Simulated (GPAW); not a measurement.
# The band structure of PbO

PbO (space group P4/nmm, No. 129), with a = 3.960 Å and c = 5.070 Å. The bands below were computed with PBE in GPAW (a plane-wave cutoff of 600 eV). Dots are the computed points. Zero is the top of the valence band.

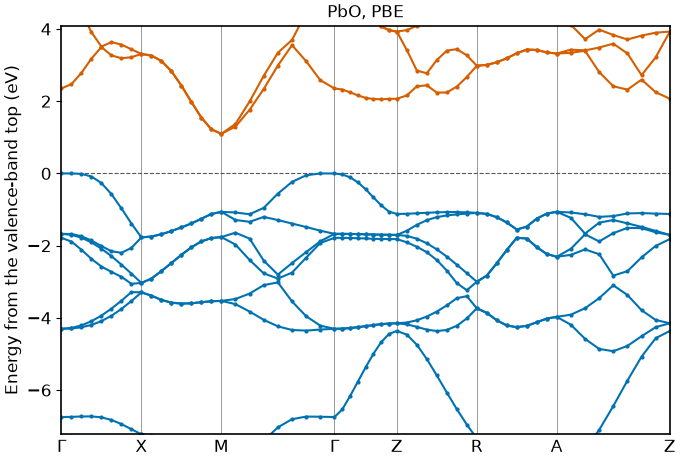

On the lines shown, the highest filled state is between Γ and X (about 13 % of the way from Γ), the lowest empty one at M. That makes an indirect gap of 1.10 eV. Vertical transitions start at 2.16 eV, at M. Another maximum, between Γ and M (about 12 % of the way from Γ), lies only 1 meV lower. Gaps from PBE tend to fall short of measured ones, often by a third or more. Spin–orbit coupling is left out; with Pb in the crystal it would split and shift some of these bands, gaps included.

```
point  highest filled (eV)  lowest empty (eV)  difference (eV)
    Γ                 0.00               2.35             2.36
    X                −1.77               3.31             5.08
    M                −1.06               1.10             2.16
    Z                −1.12               2.07             3.19
    R                −1.09               2.98             4.07
    A                −1.06               3.32             4.38
```

Measured cost of this study's runs, whether or not they are used above (GPAW, PBE, PbO, 4 atoms, cutoff 600 eV), all on 4 MPI ranks of Arm Neoverse V1, shared host:

| run | k-mesh | wall time |
| --- | --- | --- |
| SCF | 6×6×6 | 19 s |
| bands | – | 24 s |

Each time is that of one step. Some steps read the files of earlier runs, which need not all be listed here.
